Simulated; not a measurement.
## Ta35N18: geometry relaxation (part 1 of 4)

The run: geometry relaxation of Ta35N18 (defect cell, 53 atoms in the cell). Method and program: DFT PBE, scalar-relativistic, plane waves, PAW, spin-polarised.

The structure derives from a Materials Project entry.

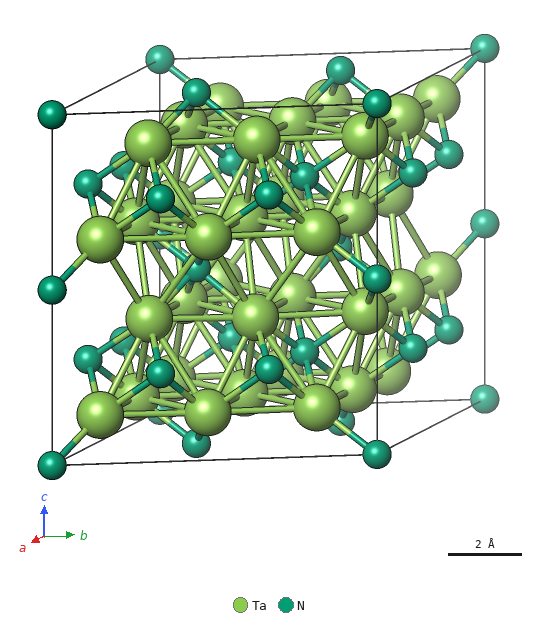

Fig. 1: The structure as given in the input (ball-and-stick view of the cell of the calculation, seen slightly off an axis). An atom can appear more than once, as a periodic image. Near neighbours in the periodic cell (some may lie outside the picture): Ta has 3 N at 2.15 to 2.16 Å and 12 Ta at 2.95 to 3.12 Å; Ta has 3 N at 2.09 to 2.26 Å and 11 Ta at 2.95 to 3.15 Å; N has 5 Ta at 2.09 to 2.26 Å; N has 6 Ta at 2.11 to 2.21 Å.

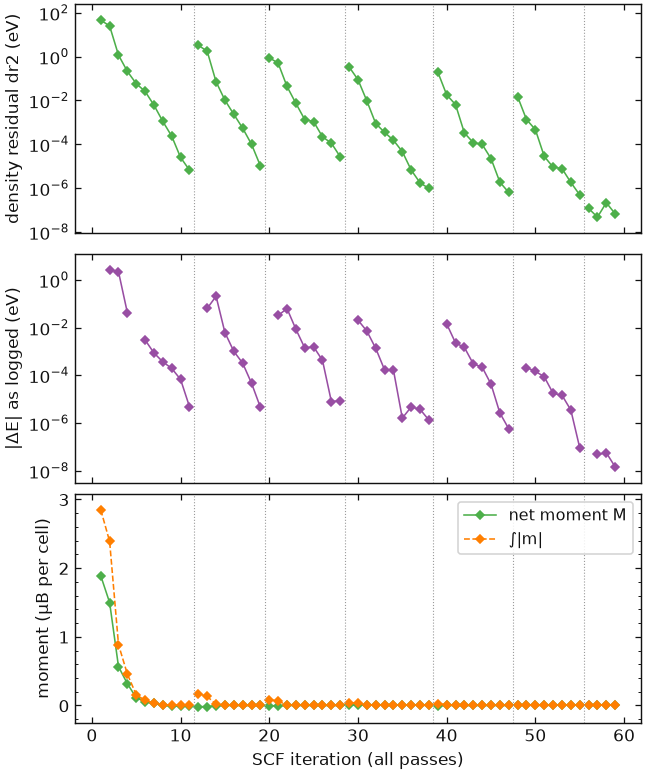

Fig. 2: Convergence of the self-consistent field: density residual dr2, size of the energy change and magnetic moment against the SCF iteration. The dotted lines part the SCF passes of the relaxation: geometry steps, rejected trials and re-solves on a re-selected basis. The 7 passes take 4 to 11 iterations each, 59 in all. The net moment goes from 1.9 to 0.0 μB per cell, and ∫|m| falls to zero.

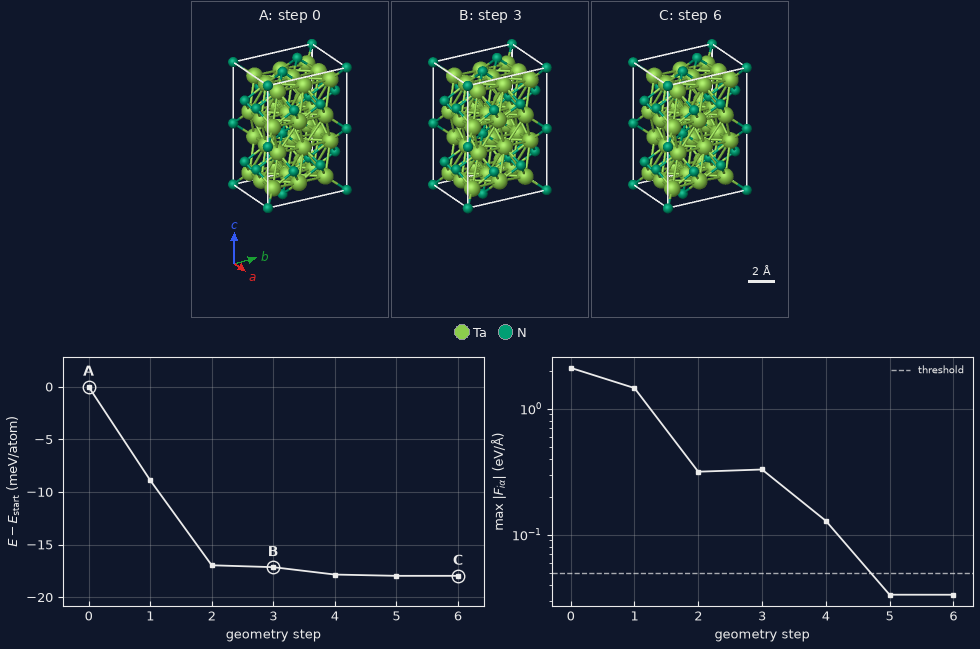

Fig. 3: Frames of the relaxation (ball-and-stick view of the cell of the calculation, seen slightly off an axis) above the curves, on which the letters mark them (the first geometry is step 0 here and step 1 in the log).

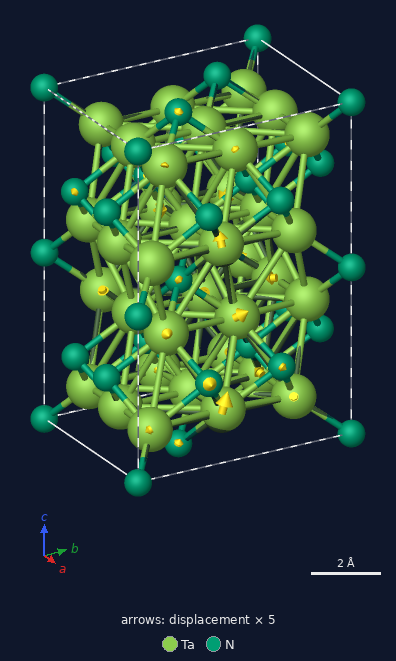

Fig. 4: Start (faint) and end (solid) with the displacements as yellow arrows, magnified 5 times (ball-and-stick view of the cell of the calculation, seen slightly off an axis). Ta31 moves most: 0.14 Å. By element the largest moves are Ta 0.14 Å, N 0.09 Å. The cell stays as it was. Among the contacts that change: Ta31–N51 2.259 → 2.090 Å, Ta10–Ta12 3.148 → 3.011 Å, Ta10–Ta14 3.026 → 3.156 Å, Ta13–Ta31 3.017 → 3.137 Å. Among the angles that change: Ta21–N51–Ta31 88.1° → 92.2°, Ta10–N42–Ta12 94.2° → 90.1°, Ta16–N36–Ta22 92.0° → 88.0°. Over 6 geometry steps the energy falls by 18.0 meV per atom. The largest force component goes from 2.1 to 0.033 eV/Å. (Atoms are counted from 1 in the order of the input.)

The input that produced these results follows, with the program's output.

Input:
```yaml
crystal:
  lattice:
    - [7.944858, 4.586966, 0.0]
    - [-7.944858, 4.586966, 0.0]
    - [0.0, 0.0, 9.878365]
  atoms:
    - { symbol: Ta, position: [0.110908, 0.555454, 0.876809] }
    - { symbol: Ta, position: [0.444241, 0.222121, 0.376809] }
    - { symbol: Ta, position: [0.444241, 0.222121, 0.876809] }
    - { symbol: Ta, position: [0.777574, 0.888787, 0.376809] }
    - { symbol: Ta, position: [0.777574, 0.888787, 0.876809] }
    - { symbol: Ta, position: [0.1139219684, 0.2200992926, 0.3811049522], spin: 0.5 }
    - { symbol: Ta, position: [0.111213, 0.222426, 0.876809] }
    - { symbol: Ta, position: [0.4499485674, 0.8908584111, 0.3785444443], spin: 0.5 }
    - { symbol: Ta, position: [0.444546, 0.889092, 0.876809] }
    - { symbol: Ta, position: [0.7756380142, 0.5506363377, 0.3701564758], spin: 0.5 }
    - { symbol: Ta, position: [0.777879, 0.555759, 0.876809] }
    - { symbol: Ta, position: [0.1176412047, 0.8948843395, 0.3753843284], spin: 0.5 }
    - { symbol: Ta, position: [0.111213, 0.888787, 0.876809] }
    - { symbol: Ta, position: [0.449372057, 0.5575858679, 0.3768125607], spin: 0.5 }
    - { symbol: Ta, position: [0.444546, 0.555454, 0.876809] }
    - { symbol: Ta, position: [0.7795196446, 0.225854812, 0.3765055807], spin: 0.5 }
    - { symbol: Ta, position: [0.777879, 0.222121, 0.876809] }
    - { symbol: Ta, position: [0.222426, 0.111213, 0.123191] }
    - { symbol: Ta, position: [0.222426, 0.111213, 0.623191] }
    - { symbol: Ta, position: [0.555759, 0.777879, 0.123191] }
    - { symbol: Ta, position: [0.555759, 0.777879, 0.623191] }
    - { symbol: Ta, position: [0.8884434234, 0.4418124365, 0.1199771855], spin: 0.5 }
    - { symbol: Ta, position: [0.8873019177, 0.4433273822, 0.6202967956], spin: 0.5 }
    - { symbol: Ta, position: [0.213039164, 0.4403222445, 0.1261915882], spin: 0.5 }
    - { symbol: Ta, position: [0.2187362309, 0.4446997172, 0.6244145107], spin: 0.5 }
    - { symbol: Ta, position: [0.555454, 0.110908, 0.123191] }
    - { symbol: Ta, position: [0.555454, 0.110908, 0.623191] }
    - { symbol: Ta, position: [0.888787, 0.777574, 0.123191] }
    - { symbol: Ta, position: [0.888787, 0.777574, 0.623191] }
    - { symbol: Ta, position: [0.2198310209, 0.7726060966, 0.1209729259], spin: 0.5 }
    - { symbol: Ta, position: [0.2224575805, 0.7814035589, 0.6270345776], spin: 0.5 }
    - { symbol: Ta, position: [0.555454, 0.444546, 0.123191] }
    - { symbol: Ta, position: [0.555454, 0.444546, 0.623191] }
    - { symbol: Ta, position: [0.888787, 0.111213, 0.123191] }
    - { symbol: Ta, position: [0.888787, 0.111213, 0.623191] }
    - { symbol: "N", position: [-0.006385321, 0.3312504471, 0.2504575422], spin: 0.5 }
    - { symbol: "N", position: [0.0, 0.333333, 0.75] }
    - { symbol: "N", position: [0.333333, 0.0, 0.25] }
    - { symbol: "N", position: [0.333333, 0.0, 0.75] }
    - { symbol: "N", position: [0.666667, 0.666667, 0.25] }
    - { symbol: "N", position: [0.666667, 0.666667, 0.75] }
    - { symbol: "N", position: [-0.0010522391, 0.6678823711, 0.2524091745], spin: 0.5 }
    - { symbol: "N", position: [0.0, 0.666667, 0.75] }
    - { symbol: "N", position: [0.333333, 0.333333, 0.25] }
    - { symbol: "N", position: [0.333333, 0.333333, 0.75] }
    - { symbol: "N", position: [0.666667, 0.0, 0.25] }
    - { symbol: "N", position: [0.666667, 0.0, 0.75] }
    - { symbol: "N", position: [0.0, 0.0, 0.0] }
    - { symbol: "N", position: [0.0, 0.0, 0.5] }
    - { symbol: "N", position: [0.333333, 0.666667, 0.0] }
    - { symbol: "N", position: [0.3338311758, 0.6591213741, 0.4967952583], spin: 0.5 }
    - { symbol: "N", position: [0.666667, 0.333333, 0.0] }
    - { symbol: "N", position: [0.666667, 0.333333, 0.5] }
magnetization:
  spin_polarized: true
basis:
  ecutwfc: 420
  fft_grid_basis: typed
kpoints:
  mp_grid: { grid: [3, 3, 1] }
hamiltonian:
  xc: pbe
  pseudopotentials: { kind: paw }
scf:
  occupations: { method: gaussian, width: 0.05 }
output:
  forces: true
  stress: false
  eigenvalues: false
  bader: false
  write_density: false
  volumetric_format: npy
  populations: true
relax:
  adjacent_minimum: "off"
  max_steps: 30
  f_tol: 0.05
```

Launch command:
```bash
dft run input.yaml --threads 8 --pin off --max-ram 16384MiB --backend cpu --events-out ev --progress --plain --runs-dir out
```

Output:
```
settings of this run that can trade accuracy for cost: output.eigenvalues: false. Do not mix this run's numbers with those of runs without the same settings; the input reference describes each key
Engine: dft, aarch64-unknown-linux-gnu
Pseudopotentials: kind: paw
Pseudopotential: Ta, paw, valence charge 13, recommended cutoff 420 eV (normal), Ta.paw
Pseudopotential: N, paw, valence charge 5, recommended cutoff 420 eV (normal), N.paw
Functional definition: PBE
  parameter kappa = 0.804
  parameter beta = 0.06672455060314922
  exchange = pbe_x(kappa = kappa, mu = beta*pi^2/3)
  correlation = pbe_c(beta = beta)
Crystal: 53 atoms, lattice volume = 719.990 Å³
Basis set: ecut = 420 eV, 14121 PW (Γ), exchange–correlation on 128×128×144 points (8 copies of the dense FFT grid, shifted against one another)
Bands: 332, of which v1, the nominal top of the filled ones, is band 273 counted from 1 (272 counted from 0)
Symmetry: 1 space group operations
Space group: P1 (ITA 1), of the structure as read, at distance tolerance 9.0e-5 Å
Magnetic group: BNS 1.1 (UNI 1), of the structure as read, at distance tolerance 9.0e-5 Å
k-points: 5 of 9 (time reversal used)
Non-local potential: Ta, projectors of the file, l = 0: 3, l = 1: 2, l = 2: 2, l = 3: 1
Non-local potential: N, projectors of the file, l = 0: 2, l = 1: 2, l = 2: 1
PAW form: soft (Blöchl's): semilocal exchange-correlation on the pseudo side does not see the compensation charge
PAW one-centre angular grid: Ta, 590 points (default); XC on 64 Gauss nodes
PAW one-centre angular grid: N, 110 points (default); XC on 64 Gauss nodes
Initial density: superposition of atomic densities (chi_scale 0.1, normalization cell, long waves kept (reshape's long-wave potential 0.14 eV rms))
Starting moments: Σ|m| = 7.5 μB on 15 of 53 sites
Initial wavefunctions: pseudopotential atomic-orbital guess
Functional: x = pbe(κ = 0.804, μ = 0.2195149727645171), c = pbe(β = 0.06672455060314922)
SCF iter   1: F=—  HF=-354587.097514 eV  |F-HF|=—  |Δ(HF+E_count)|=         —  Δρ=2.99e-2 (↑2.99e-2 ↓2.22e-2)  dr2=4.62e1  dr2_m=5.06e-1  M=1.888 μB ∫|m|=2.848 μB  β_m=0.30  ethr=3.10e-3  ⟨swp⟩=6.0  Hψ=12585  notcnv=0  defer=180
Mixer restart at iter 1: flushing history
preconditioner: auto → Kerker (q_TF=auto, 2.605 Å⁻¹)  [metal: Δε(μ)=0.006 eV  Ē_g=7.971 eV  σ=0.050 eV  W_gap=0.06  n_scr=212 (ndim 8)  ℏωp=22.5 eV  f_vac=0.001  D(μ)=21.54/eV (n_scr^D=144)]
spin=Collinear: Kerker preconditioning applied to the charge; magnetization (m = ρ↑ − ρ↓) channel mixes plain (no charge-response kernel on spin).
SCF iter   2: F=—  HF=-354584.466523 eV  |F-HF|=—  |Δ(HF+E_count)|=    2.63e0  Δρ=2.16e-2 (↑2.16e-2 ↓1.71e-2)  dr2=2.49e1  dr2_m=3.04e-1  M=1.498 μB ∫|m|=2.388 μB  β_m=0.65  ethr=3.10e-3  ⟨swp⟩=1.8  Hψ=4109  notcnv=0  defer=241
SCF iter   3: F=—  HF=-354586.666286 eV  |F-HF|=—  |Δ(HF+E_count)|=    2.20e0  Δρ=5.02e-3 (↑4.24e-3 ↓5.02e-3)  dr2=1.17e0  dr2_m=9.43e-3  M=0.566 μB ∫|m|=0.887 μB  β_m=0.75  ethr=3.10e-3  ⟨swp⟩=3.0  Hψ=4131  notcnv=0  defer=507
SCF iter   4: F=—  HF=-354586.708692 eV  |F-HF|=—  |Δ(HF+E_count)|=   4.24e-2  Δρ=1.96e-3 (↑1.77e-3 ↓1.96e-3)  dr2=2.12e-1  dr2_m=1.58e-3  M=0.317 μB ∫|m|=0.457 μB  β_m=0.88  ethr=2.15e-4  ⟨swp⟩=3.4  Hψ=5156  notcnv=0  defer=487
SCF iter   5: F=—  HF=-354586.687905 eV  |F-HF|=—  |Δ(HF+E_count)|=         —  Δρ=1.01e-3 (↑1.01e-3 ↓9.44e-4)  dr2=5.84e-2  dr2_m=3.56e-4  M=0.114 μB ∫|m|=0.157 μB  β_m=0.88  ethr=3.89e-5  ⟨swp⟩=2.0  Hψ=4649  notcnv=0  defer=487
SCF iter   6: F=—  HF=-354586.690949 eV  |F-HF|=—  |Δ(HF+E_count)|=   3.04e-3  Δρ=4.76e-4 (↑4.59e-4 ↓4.76e-4)  dr2=2.58e-2  dr2_m=6.37e-5  M=0.053 μB ∫|m|=0.073 μB  β_m=0.94  ethr=1.07e-5  ⟨swp⟩=2.0  Hψ=4649  notcnv=0  defer=487
SCF iter   7: F=—  HF=-354586.691818 eV  |F-HF|=—  |Δ(HF+E_count)|=   8.69e-4  Δρ=2.95e-4 (↑2.82e-4 ↓2.95e-4)  dr2=6.10e-3  dr2_m=1.49e-5  M=0.030 μB ∫|m|=0.039 μB  β_m=0.97  ethr=4.74e-6  ⟨swp⟩=2.0  Hψ=4623  notcnv=0  defer=487
SCF iter   8: F=—  HF=-354586.692185 eV  |F-HF|=—  |Δ(HF+E_count)|=   3.67e-4  Δρ=1.25e-4 (↑1.25e-4 ↓1.19e-4)  dr2=1.10e-3  dr2_m=9.20e-7  M=0.001 μB ∫|m|=0.007 μB  β_m=0.98  ethr=1.12e-6  ⟨swp⟩=2.0  Hψ=4636  notcnv=0  defer=487
SCF iter   9: F=—  HF=-354586.692380 eV  |F-HF|=—  |Δ(HF+E_count)|=   1.96e-4  Δρ=6.46e-5 (↑5.91e-5 ↓6.46e-5)  dr2=2.35e-4  dr2_m=1.05e-6  M=-0.005 μB ∫|m|=0.008 μB  β_m=0.97  ethr=2.02e-7  ⟨swp⟩=2.2  Hψ=4619  notcnv=0  defer=487
SCF iter  10: F=—  HF=-354586.692448 eV  |F-HF|=—  |Δ(HF+E_count)|=   6.74e-5  Δρ=2.60e-5 (↑2.39e-5 ↓2.60e-5)  dr2=2.51e-5  dr2_m=4.65e-7  M=-0.005 μB ∫|m|=0.006 μB  β_m=0.98  ethr=4.31e-8  ⟨swp⟩=2.0  Hψ=4644  notcnv=0  defer=487
SCF iter  11: F=-354586.692448 eV  HF=-354586.692453 eV  |F-HF|=4.37e-6  |Δ(HF+E_count)|=   4.90e-6  Δρ=1.20e-5 (↑1.20e-5 ↓1.19e-5)  dr2=6.68e-6  dr2_m=1.13e-7  M=-0.003 μB ∫|m|=0.004 μB  ethr=4.60e-9  ⟨swp⟩=2.0  Hψ=8397  notcnv=0
WARN: the starting moments were not kept: the SCF closed with an absolute magnetisation of 3.8e-3 μB, where they sum to 7.5 μB in size (15 sites). That is at most 0.1 of that sum. Measured as dr2_m measures the in/out step, that magnetisation stands 1.4e-7 eV from none, at or under the dr2_threshold of 6.3e-5 eV: it is no larger than a step whose dr2_m would equal this threshold. The system may hold no moment; this SCF shows only that its start led to no more than that. To try another start: raise the starting moments (crystal.atoms[].spin, magnetization.per_species, magnetization.initial_magnetization, or on a non-collinear deck that types none of these the spinor_matrix: blocks that start its atoms; where the total moment is fixed, keep their sum and leave initial_magnetization as it is; typed ones take the place of any that the run laid by itself, positive ones on a crystal's lanthanoids without a Hubbard term where scf.initial_density.shell_occupations: [] is typed) or, if the notice of its spin-set hold's release reads "site moments contracting" or "site moments show no strong build", lengthen the hold (scf.mixing.spin_hold: { on: { confirm: 4 } }). Each may lead to a state that holds a moment. A second SCF, from the converged charge density, with the starting moments and any scf.initial_density.shell_occupations laid on it anew, would have followed, and was not run: the deck does not ask for one (magnetization.retry_lost_moments is false, the default). To let it run, set magnetization.retry_lost_moments: true and run the deck again, where that key's refused combinations let it; where memory then withholds it, that run's warning says so.
SCF 1 converged in 11 iterations: F = -354586.692448 eV  dr2 = 6.68e-6
  greatest PAW one-centre occupation: 0.999 electrons in one spin orbital (limit 2), on the Ta atom at site 13 (counted from 0), in its partial waves of l = 0
relax step   1: F+E_penalty+E_count = -354586.69244821 eV  Δ(F+E_penalty+E_count) = +0.000e0 eV  max|allowed force component| = 2.105e0 eV/Å  Δτ_max = 0.0000 Å  (11 SCF iters, dr2 threshold 6.25e-5 eV, accepted)
Initial density: handed on by an earlier stage of this run
Starting moments: Σ|m| = 7.5 μB on 15 of 53 sites; this step starts from the density that it was given
Initial wavefunctions: those handed on with the density
iter 1 solved again at ethr=5.90e-4 eV; its pass at ethr=3.10e-3 eV (dr2=3.22e0 eV) is discarded
```

The run behind this (53 atoms in its input) took 6.9 min of wall time on 8 threads of Arm Neoverse V2, with a peak memory of 8.1 GiB. The host was shared, and the program was a development build.
